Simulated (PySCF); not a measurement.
# Ethane, 1,1,1-trifluoro- (C2H3F3): electronic excitations at several levels of theory

Aim: compute the electronic excitations of Ethane, 1,1,1-trifluoro- (C2H3F3) (`CC(F)(F)F`) at several levels, and see how far they spread and what each costs.

Programs: PySCF 2.14.0, with density-fitted response routines of our own. Each step states its level of theory. These are calculated values for one molecule in the gas phase, unless marked as measured. Atoms are numbered from 0 throughout.

**Experimental background.**

From NIST CCCBDB Release 22 (SRD 101), experimental dipoles, for the gas: dipole moment 2.32 D.

NIST CCCBDB Release 22 (SRD 101), experimental polarizabilities reports, for the gas: polarisability 4.4 Å³.

How close the calculation comes is told below.

## 1. The starting structure

8 atoms, charge 0, multiplicity 1; geometry from: MMFF94s.

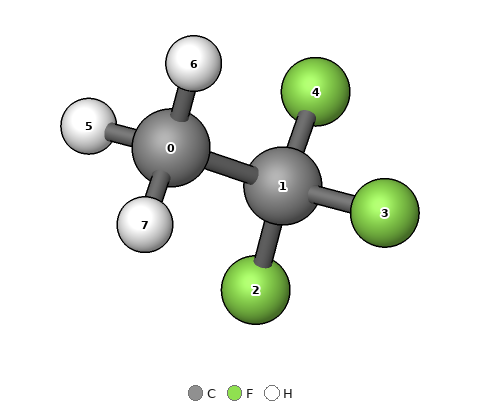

As it starts; carbon grey, fluorine green, hydrogen white, atoms numbered.

## 2. Relaxing the molecule at PBE0-D3(BJ)/def2-SVP

What the job is given:

```
{"job": {"xc": "PBE0", "basis": "def2-SVP", "d3": "d3bj", "grid": 1, "kind": "geom"}, "charge": 0, "multiplicity": 1}
C      0.774897    -0.146285     0.018977
C     -0.702909     0.132695    -0.017214
F     -1.320031    -0.651918    -0.925479
F     -0.943231     1.419090    -0.347117
F     -1.267667    -0.100603     1.186124
H      0.963082    -1.190039     0.286821
H      1.269200     0.492477     0.756692
H      1.226659     0.044584    -0.958804
```

Output:

```text
step   0  E = -376.90804606  max force = 0.012782
step   1  E = -376.90840597  max force = 0.003568
step   2  E = -376.90852847  max force = 0.000845
step   3  E = -376.90868147  max force = 0.003196
step   4  E = -376.90884334  max force = 0.003583
step   5  E = -376.90889580  max force = 0.001911
step   6  E = -376.90890406  max force = 0.000235
optimisation converged
```

Run time: 12 s. Hardware: 1 thread, shared host.

The steps of the relaxation:

```csv
step,energy from step 0 (eV),largest force component (eV/Å)
0,0.0000,0.6573
1,-0.0098,0.1835
2,-0.0131,0.0435
3,-0.0173,0.1643
4,-0.0217,0.1842
5,-0.0231,0.0983
6,-0.0233,0.0121
```

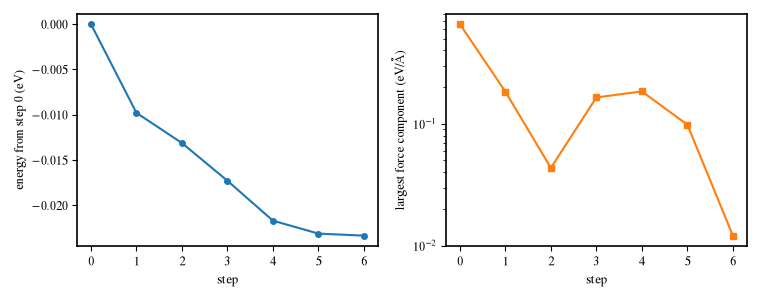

Energy and force, step by step.

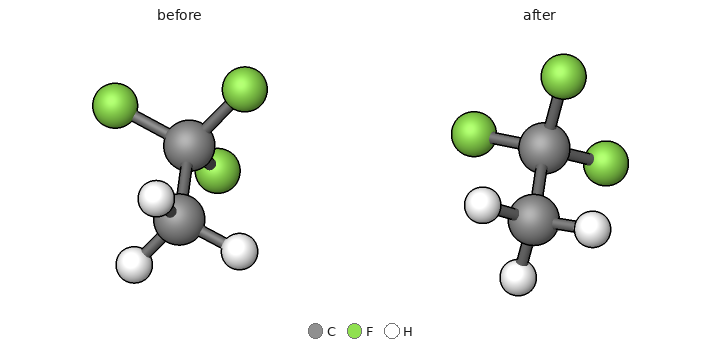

Before and after, at one scale.

Close pairs (by a distance rule), those that changed most:

```csv
bond,before (Å),after (Å),change (Å)
C1–F4,1.350,1.338,-0.012
C1–F3,1.350,1.338,-0.012
C1–F2,1.350,1.338,-0.012
C0–C1,1.504,1.499,-0.005
C0–H6,1.094,1.097,+0.003
C0–H7,1.094,1.097,+0.003
C0–H5,1.094,1.097,+0.003
```

The end geometry stands in the next job.

```csv
at the end point,value
point group (found at 0.08 Å tolerance),C3v
"rotational constants (GHz, main isotopes)","5.525, 5.224, 5.222"
dipole moment (D),2.17
```

## 3. TDDFT and polarisability: BHandHLYP/def2-SVPD

What the job is given:

```
{"job": {"kind": "uv", "xc": "BHandHLYP", "basis": "def2-SVPD", "ip": true}, "charge": 0, "multiplicity": 1}
C      0.785358    -0.128918     0.034680
C     -0.692460     0.112888    -0.030887
F     -1.177142    -0.128674    -1.254434
F     -0.995843     1.379371     0.275227
F     -1.358689    -0.672954     0.822512
H      0.998263    -1.173733    -0.223723
H      1.144511     0.077110     1.050888
H      1.296002     0.534907    -0.674261
```

Level: TDDFT BHandHLYP/def2-SVPD, vertical, gas phase, core orbitals frozen in the response.

Output:

```text
coarse grid: 7296 points
cycle   1  E = -376.9815415613  dE =  7.158e-01  |g| = 8.351e-01  |ddm| = 3.107e+00
cycle   2  E = -376.9798624115  dE =  1.679e-03  |g| = 9.007e-01  |ddm| = 1.357e+00
cycle   3  E = -377.1087988461  dE = -1.289e-01  |g| = 4.800e-02  |ddm| = 6.905e-01
cycle   4  E = -377.1091799732  dE = -3.811e-04  |g| = 1.998e-02  |ddm| = 6.783e-02
cycle   5  E = -377.1092675930  dE = -8.762e-05  |g| = 2.657e-03  |ddm| = 2.382e-02
cycle   6  E = -377.1092694314  dE = -1.838e-06  |g| = 4.773e-04  |ddm| = 3.809e-03
final grid: 73344 points
cycle   7  E = -377.1419897678  dE = -1.328e-05  |g| = 3.027e-03  |ddm| = 3.115e-02
cycle   8  E = -377.1419898963  dE = -1.286e-07  |g| = 3.058e-03  |ddm| = 5.732e-03
cycle   9  E = -377.1419914895  dE = -1.593e-06  |g| = 1.796e-04  |ddm| = 2.207e-03
cycle  10  E = -377.1419914946  dE = -5.139e-09  |g| = 9.315e-05  |ddm| = 2.544e-04
cycle  11  E = -377.1419914965  dE = -1.893e-09  |g| = 7.919e-06  |ddm| = 1.182e-04
cycle  12  E = -377.1419914965  dE = -1.364e-11  |g| = 4.005e-06  |ddm| = 1.131e-05
converged SCF energy = -377.1419914965

Static polarisability (au): isotropic 28.218, principal 27.839 27.845 28.970

Singlet excitations
state   eV       nm        f      main configurations
  1  11.3646    109.1   0.07201   H->L 0.97
  2  11.6695    106.2   0.09828   H-1->L 0.93
  3  11.6727    106.2   0.09812   H-2->L 0.93
  4  12.5629     98.7   0.00000   H-3->L 0.84, H-3->L+1 0.11
  5  12.6595     97.9   0.00002   H->L+1 0.93
  6  12.8512     96.5   0.05938   H->L+4 0.42, H->L+3 0.35, H-1->L+1 0.09
  7  12.8536     96.5   0.06108   H->L+5 0.40, H->L+2 0.36, H-2->L+1 0.10
  8  12.8916     96.2   0.01602   H-1->L+1 0.32, H->L+4 0.27, H-4->L 0.20
  9  12.8936     96.2   0.01445   H-2->L+1 0.31, H->L+5 0.28, H-5->L 0.19
 10  13.1904     94.0   0.00789   H->L+3 0.48, H-1->L+1 0.24, H-1->L+6 0.08

Triplet excitations (Tamm-Dancoff, eV): 11.0624 11.0752 11.0788 11.8570
Vertical ionisation energy (delta-SCF) = 14.1279 eV
```

Run time: 40 s. Hardware: 1 thread, shared host.

The orbitals next to the gap, with their largest atomic shares:

```csv
orbital,eV,atoms
HOMO−3,-14.04,"F4 33 %, F2 33 %, F3 33 %"
HOMO−2,-13.43,"C0 40 %, H5 20 %, F3 13 %"
HOMO−1,-13.43,"C0 40 %, H6 18 %, H7 13 %"
HOMO,-12.85,"C0 26 %, C1 17 %, F3 16 %"
LUMO,1.08,"C0 33 %, C1 16 %, H6 11 %"
LUMO+1,2.20,"C1 15 %, F2 14 %, F4 14 %"
LUMO+2,2.82,"F3 25 %, F4 20 %, F2 18 %"
```

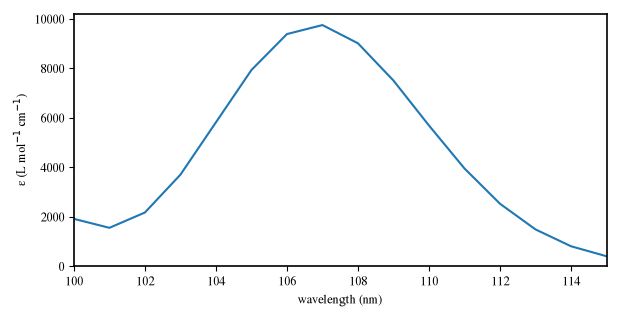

Absorption spectrum: each of the 10 states is a Gaussian band of 0.4 eV half-width at 1/e. Beyond the last state computed it falls off for lack of states.

Ground-state properties from the same run:

```csv
property,computed,measured
dipole moment (D),2.44,2.32
polarisability (Å³),4.18,4.40
HOMO–LUMO gap (eV),13.92,–
−ε(HOMO) (eV),12.85,–
```

Measured: gas; NIST CCCBDB Release 22 (SRD 101), experimental dipoles; gas; NIST CCCBDB Release 22 (SRD 101), experimental polarizabilities.

## 4. TDDFT and polarisability: CAM-B3LYP/def2-SVPD

The job, as its differences from that of step 3:

```diff
@@ -1,2 +1,2 @@
-{"job": {"kind": "uv", "xc": "BHandHLYP", "basis": "def2-SVPD", "ip": true}, "charge": 0, "multiplicity": 1}
+{"job": {"kind": "uv", "xc": "CAM-B3LYP", "basis": "def2-SVPD", "ip": true}, "charge": 0, "multiplicity": 1}
 C      0.785358    -0.128918     0.034680
```

Method: TDDFT CAM-B3LYP/def2-SVPD, vertical, gas phase, core orbitals frozen in the response.

Output:

```text
coarse grid: 7296 points
cycle   1  E = -377.0116104893  dE =  7.241e-01  |g| = 8.675e-01  |ddm| = 3.175e+00
cycle   2  E = -376.9702883623  dE =  4.132e-02  |g| = 1.068e+00  |ddm| = 1.474e+00
cycle   3  E = -377.1472522894  dE = -1.770e-01  |g| = 5.414e-02  |ddm| = 7.792e-01
cycle   4  E = -377.1477248146  dE = -4.725e-04  |g| = 2.040e-02  |ddm| = 7.541e-02
cycle   5  E = -377.1478123535  dE = -8.754e-05  |g| = 2.881e-03  |ddm| = 2.335e-02
cycle   6  E = -377.1478144881  dE = -2.135e-06  |g| = 5.441e-04  |ddm| = 4.736e-03
final grid: 73344 points
cycle   7  E = -377.1982025316  dE = -2.301e-05  |g| = 4.380e-03  |ddm| = 3.401e-02
cycle   8  E = -377.1982017722  dE =  7.594e-07  |g| = 5.055e-03  |ddm| = 7.751e-03
cycle   9  E = -377.1982059077  dE = -4.135e-06  |g| = 2.701e-04  |ddm| = 3.407e-03
cycle  10  E = -377.1982059200  dE = -1.226e-08  |g| = 1.246e-04  |ddm| = 4.026e-04
cycle  11  E = -377.1982059233  dE = -3.379e-09  |g| = 1.727e-05  |ddm| = 1.604e-04
cycle  12  E = -377.1982059234  dE = -4.559e-11  |g| = 8.767e-06  |ddm| = 1.879e-05
converged SCF energy = -377.1982059234

Static polarisability (au): isotropic 29.391, principal 28.956 28.962 30.255

Singlet excitations
state   eV       nm        f      main configurations
  1  10.7078    115.8   0.06572   H->L 0.96
  2  11.1300    111.4   0.05284   H-1->L 0.93
  3  11.1324    111.4   0.05264   H-2->L 0.93
  4  11.5097    107.7   0.00000   H-3->L 0.85, H-3->L+1 0.10
  5  12.0257    103.1   0.00024   H->L+1 0.92
  6  12.1183    102.3   0.07539   H-1->L+1 0.37, H-4->L 0.34, H->L+3 0.10
  7  12.1199    102.3   0.07577   H-2->L+1 0.37, H-5->L 0.34, H->L+2 0.11
  8  12.2714    101.0   0.02738   H->L+4 0.57, H->L+3 0.31
  9  12.2745    101.0   0.02686   H->L+5 0.57, H->L+2 0.31
 10  12.5622     98.7   0.03480   H->L+3 0.32, H->L+4 0.16, H->L+2 0.12

Triplet excitations (Tamm-Dancoff, eV): 10.4814 10.7037 10.7068 11.3781
Vertical ionisation energy (delta-SCF) = 13.8666 eV
```

Wall time 50 s (1 thread, shared host).

Key values: HOMO -12.62 eV, LUMO 1.24 eV; lowest singlet 10.71 eV.

## 5. TDDFT and polarisability: wB97X-D/def2-SVPD

The job, as its differences from that of step 4:

```diff
@@ -1,2 +1,2 @@
-{"job": {"kind": "uv", "xc": "CAM-B3LYP", "basis": "def2-SVPD", "ip": true}, "charge": 0, "multiplicity": 1}
+{"job": {"kind": "uv", "xc": "wB97X-D", "basis": "def2-SVPD", "ip": true}, "charge": 0, "multiplicity": 1}
 C      0.785358    -0.128918     0.034680
```

Level: TDDFT wB97X-D/def2-SVPD, vertical, gas phase, core orbitals frozen in the response.

Output:

```text
coarse grid: 7296 points
cycle   1  E = -377.0095030504  dE =  7.282e-01  |g| = 8.685e-01  |ddm| = 3.096e+00
cycle   2  E = -377.0013050338  dE =  8.198e-03  |g| = 9.715e-01  |ddm| = 1.431e+00
cycle   3  E = -377.1472330982  dE = -1.459e-01  |g| = 4.984e-02  |ddm| = 7.062e-01
cycle   4  E = -377.1476527331  dE = -4.196e-04  |g| = 1.693e-02  |ddm| = 6.253e-02
cycle   5  E = -377.1477185710  dE = -6.584e-05  |g| = 2.792e-03  |ddm| = 2.517e-02
cycle   6  E = -377.1477207651  dE = -2.194e-06  |g| = 5.587e-04  |ddm| = 4.828e-03
final grid: 73344 points
cycle   7  E = -377.1965894246  dE = -1.063e-04  |g| = 7.736e-03  |ddm| = 1.106e-01
cycle   8  E = -377.1965913704  dE = -1.946e-06  |g| = 8.017e-03  |ddm| = 1.728e-02
cycle   9  E = -377.1966008026  dE = -9.432e-06  |g| = 5.549e-04  |ddm| = 5.003e-03
cycle  10  E = -377.1966008641  dE = -6.146e-08  |g| = 3.217e-04  |ddm| = 1.439e-03
cycle  11  E = -377.1966008848  dE = -2.074e-08  |g| = 2.782e-05  |ddm| = 4.527e-04
cycle  12  E = -377.1966008851  dE = -2.343e-10  |g| = 1.148e-05  |ddm| = 7.567e-05
converged SCF energy = -377.1966008851

Static polarisability (au): isotropic 29.256, principal 28.809 28.814 30.144

Singlet excitations
state   eV       nm        f      main configurations
  1  11.0194    112.5   0.07041   H->L 0.96
  2  11.4298    108.5   0.06708   H-1->L 0.91
  3  11.4322    108.5   0.06688   H-2->L 0.91
  4  11.8417    104.7   0.00000   H-3->L 0.84, H-3->L+1 0.11
  5  12.3053    100.8   0.00015   H->L+1 0.90
  6  12.3938    100.0   0.03248   H->L+4 0.30, H-4->L 0.29, H-1->L+1 0.24
  7  12.3957    100.0   0.03296   H->L+5 0.30, H-5->L 0.29, H-2->L+1 0.24
  8  12.4652     99.5   0.08880   H->L+4 0.42, H->L+3 0.28, H-1->L+1 0.10
  9  12.4669     99.5   0.08811   H->L+5 0.43, H->L+2 0.28, H-2->L+1 0.10
 10  12.8774     96.3   0.03447   H->L+2 0.32, H->L+3 0.21

Triplet excitations (Tamm-Dancoff, eV): 10.8225 11.1317 11.1348 11.7415
Vertical ionisation energy (delta-SCF) = 13.7188 eV
```

Wall time 48 s (1 thread, shared host).

This run: HOMO -13.02 eV, LUMO 2.33 eV; lowest singlet 11.02 eV.

## 6. TDDFT and polarisability: LC-wPBE/def2-SVPD

The job, as its differences from that of step 5:

```diff
@@ -1,2 +1,2 @@
-{"job": {"kind": "uv", "xc": "wB97X-D", "basis": "def2-SVPD", "ip": true}, "charge": 0, "multiplicity": 1}
+{"job": {"kind": "uv", "xc": "LC-wPBE", "basis": "def2-SVPD", "ip": true}, "charge": 0, "multiplicity": 1}
 C      0.785358    -0.128918     0.034680
```

Level: TDDFT LC-wPBE/def2-SVPD, vertical, gas phase, core orbitals frozen in the response.

Output:

```text
coarse grid: 7296 points
cycle   1  E = -376.8861847604  dE =  7.899e-01  |g| = 9.023e-01  |ddm| = 3.033e+00
cycle   2  E = -376.9014660713  dE = -1.528e-02  |g| = 9.449e-01  |ddm| = 1.416e+00
cycle   3  E = -377.0378577392  dE = -1.364e-01  |g| = 5.403e-02  |ddm| = 6.881e-01
cycle   4  E = -377.0383486779  dE = -4.909e-04  |g| = 1.755e-02  |ddm| = 6.734e-02
cycle   5  E = -377.0384393372  dE = -9.066e-05  |g| = 3.090e-03  |ddm| = 2.626e-02
cycle   6  E = -377.0384423496  dE = -3.012e-06  |g| = 6.314e-04  |ddm| = 6.712e-03
final grid: 73344 points
cycle   7  E = -377.1060296954  dE = -3.495e-05  |g| = 1.345e-02  |ddm| = 4.656e-02
cycle   8  E = -377.1060276312  dE =  2.064e-06  |g| = 1.395e-02  |ddm| = 1.657e-02
cycle   9  E = -377.1060561985  dE = -2.857e-05  |g| = 4.083e-04  |ddm| = 8.169e-03
cycle  10  E = -377.1060562323  dE = -3.379e-08  |g| = 1.673e-04  |ddm| = 5.947e-04
cycle  11  E = -377.1060562385  dE = -6.230e-09  |g| = 2.134e-05  |ddm| = 2.363e-04
cycle  12  E = -377.1060562386  dE = -1.285e-10  |g| = 1.219e-05  |ddm| = 3.940e-05
converged SCF energy = -377.1060562386

Static polarisability (au): isotropic 29.059, principal 28.647 28.653 29.876

Singlet excitations
state   eV       nm        f      main configurations
  1  11.3265    109.5   0.07430   H->L 0.91
  2  11.6888    106.1   0.06183   H-1->L 0.84
  3  11.6912    106.0   0.06157   H-2->L 0.84
  4  11.9887    103.4   0.00000   H-3->L 0.71, H-3->L+1 0.18
  5  12.4733     99.4   0.05425   H-1->L+1 0.28, H-4->L 0.26, H->L+4 0.14
  6  12.4752     99.4   0.05483   H-2->L+1 0.29, H-5->L 0.26, H->L+5 0.13
  7  12.6287     98.2   0.00115   H->L+1 0.81
  8  12.6974     97.6   0.07110   H->L+4 0.58, H->L+3 0.11
  9  12.7009     97.6   0.07052   H->L+5 0.58, H->L+2 0.11
 10  13.0165     95.3   0.06170   H-3->L+3 0.16, H->L+2 0.16, H-7->L 0.08

Triplet excitations (Tamm-Dancoff, eV): 10.9961 11.0861 11.0893 11.7190
Vertical ionisation energy (delta-SCF) = 13.9119 eV
```

Wall time 69 s (1 thread, shared host).

This run: HOMO -13.89 eV, LUMO 2.33 eV; lowest singlet 11.33 eV.

## 7. Excited states and response: PBE0/6-31G*

The job, as its differences from that of step 6:

```diff
@@ -1,2 +1,2 @@
-{"job": {"kind": "uv", "xc": "LC-wPBE", "basis": "def2-SVPD", "ip": true}, "charge": 0, "multiplicity": 1}
+{"job": {"kind": "uv", "xc": "PBE0", "basis": "6-31G*"}, "charge": 0, "multiplicity": 1}
 C      0.785358    -0.128918     0.034680
```

Level: TDDFT PBE0/6-31G*, vertical, gas phase, core orbitals frozen in the response.

Output:

```text
coarse grid: 7296 points
cycle   1  E = -377.0489980690  dE =  6.830e-01  |g| = 8.713e-01  |ddm| = 2.516e+00
cycle   2  E = -376.9386152363  dE =  1.104e-01  |g| = 1.230e+00  |ddm| = 1.149e+00
cycle   3  E = -377.1797652065  dE = -2.411e-01  |g| = 5.599e-02  |ddm| = 6.824e-01
cycle   4  E = -377.1803825341  dE = -6.173e-04  |g| = 2.405e-02  |ddm| = 6.022e-02
cycle   5  E = -377.1805227274  dE = -1.402e-04  |g| = 2.471e-03  |ddm| = 2.007e-02
cycle   6  E = -377.1805239964  dE = -1.269e-06  |g| = 6.567e-04  |ddm| = 2.795e-03
final grid: 73344 points
cycle   7  E = -377.1819990316  dE = -1.921e-05  |g| = 7.458e-03  |ddm| = 1.362e-02
cycle   8  E = -377.1819917369  dE =  7.295e-06  |g| = 1.008e-02  |ddm| = 1.118e-02
cycle   9  E = -377.1820097531  dE = -1.802e-05  |g| = 4.556e-04  |ddm| = 6.014e-03
cycle  10  E = -377.1820097961  dE = -4.297e-08  |g| = 1.494e-04  |ddm| = 4.195e-04
cycle  11  E = -377.1820098006  dE = -4.567e-09  |g| = 1.559e-05  |ddm| = 1.086e-04
cycle  12  E = -377.1820098007  dE = -4.172e-11  |g| = 5.664e-06  |ddm| = 1.394e-05
converged SCF energy = -377.1820098007

Static polarisability (au): isotropic 22.883, principal 22.819 22.827 23.004

Singlet excitations
state   eV       nm        f      main configurations
  1  12.3375    100.5   0.02342   H->L 0.99
  2  12.5547     98.8   0.01221   H->L+1 0.91
  3  12.5589     98.7   0.01222   H->L+2 0.91
  4  12.9969     95.4   0.07361   H-2->L 0.85
  5  12.9979     95.4   0.07243   H-3->L 0.85
  6  13.1290     94.4   0.00002   H-2->L+2 0.45, H-3->L+1 0.45
  7  13.1676     94.2   0.00000   H-1->L 0.95
  8  13.2691     93.4   0.01388   H-1->L+1 0.91
  9  13.2736     93.4   0.01359   H-1->L+2 0.91
 10  13.3889     92.6   0.06614   H-2->L+2 0.40, H-3->L+1 0.39

Triplet excitations (Tamm-Dancoff, eV): 11.5710 11.5742 11.6032 12.0499
```

Run time: 4 s. Hardware: 1 thread, shared host.

This run: HOMO -10.47 eV, LUMO 3.28 eV; lowest singlet 12.34 eV.

## 8. Excited states and response: PBE0/def2-SVP

The job, as its differences from that of step 7:

```diff
@@ -1,2 +1,2 @@
-{"job": {"kind": "uv", "xc": "PBE0", "basis": "6-31G*"}, "charge": 0, "multiplicity": 1}
+{"job": {"kind": "uv", "xc": "PBE0", "basis": "def2-SVP"}, "charge": 0, "multiplicity": 1}
 C      0.785358    -0.128918     0.034680
```

With the program's defaults for keys left out, this is: TDDFT PBE0/def2-SVP, vertical, gas phase, core orbitals frozen in the response.

Output:

```text
coarse grid: 7296 points
cycle   1  E = -376.7250188426  dE =  6.553e-01  |g| = 8.679e-01  |ddm| = 2.729e+00
cycle   2  E = -376.6167025437  dE =  1.083e-01  |g| = 1.215e+00  |ddm| = 1.364e+00
cycle   3  E = -376.8554718353  dE = -2.388e-01  |g| = 5.405e-02  |ddm| = 8.044e-01
cycle   4  E = -376.8559775567  dE = -5.057e-04  |g| = 2.582e-02  |ddm| = 6.209e-02
cycle   5  E = -376.8561387595  dE = -1.612e-04  |g| = 2.200e-03  |ddm| = 2.310e-02
cycle   6  E = -376.8561397797  dE = -1.020e-06  |g| = 3.933e-04  |ddm| = 2.167e-03
final grid: 73344 points
cycle   7  E = -376.9057214132  dE = -2.248e-05  |g| = 6.192e-03  |ddm| = 1.423e-02
cycle   8  E = -376.9057168192  dE =  4.594e-06  |g| = 8.151e-03  |ddm| = 1.017e-02
cycle   9  E = -376.9057292225  dE = -1.240e-05  |g| = 4.619e-04  |ddm| = 5.520e-03
cycle  10  E = -376.9057292632  dE = -4.073e-08  |g| = 1.356e-04  |ddm| = 4.632e-04
cycle  11  E = -376.9057292669  dE = -3.755e-09  |g| = 1.947e-05  |ddm| = 1.140e-04
cycle  12  E = -376.9057292670  dE = -7.094e-11  |g| = 7.554e-06  |ddm| = 2.055e-05
converged SCF energy = -376.9057292670

Static polarisability (au): isotropic 22.424, principal 22.310 22.317 22.646

Singlet excitations
state   eV       nm        f      main configurations
  1  11.5529    107.3   0.04058   H->L 0.99
  2  12.0957    102.5   0.07212   H-2->L 0.81, H-1->L 0.10
  3  12.0979    102.5   0.07189   H-3->L 0.90
  4  12.3347    100.5   0.06088   H->L+1 0.89
  5  12.3379    100.5   0.06059   H->L+2 0.89
  6  12.3901    100.1   0.00000   H-1->L 0.89, H-2->L 0.10
  7  12.8033     96.8   0.00000   H-3->L+1 0.46, H-2->L+2 0.42
  8  13.0541     95.0   0.07559   H-3->L+1 0.39, H-2->L+2 0.32
  9  13.0543     95.0   0.07613   H-2->L+1 0.42, H-3->L+2 0.38
 10  13.1086     94.6   0.00893   H-1->L+1 0.87

Triplet excitations (Tamm-Dancoff, eV): 11.0725 11.2049 11.2081 11.7192
```

It took 4.3 s on 1 thread, shared host.

This run: HOMO -10.76 eV, LUMO 2.13 eV; lowest singlet 11.55 eV.

[end of part 1 of 2]
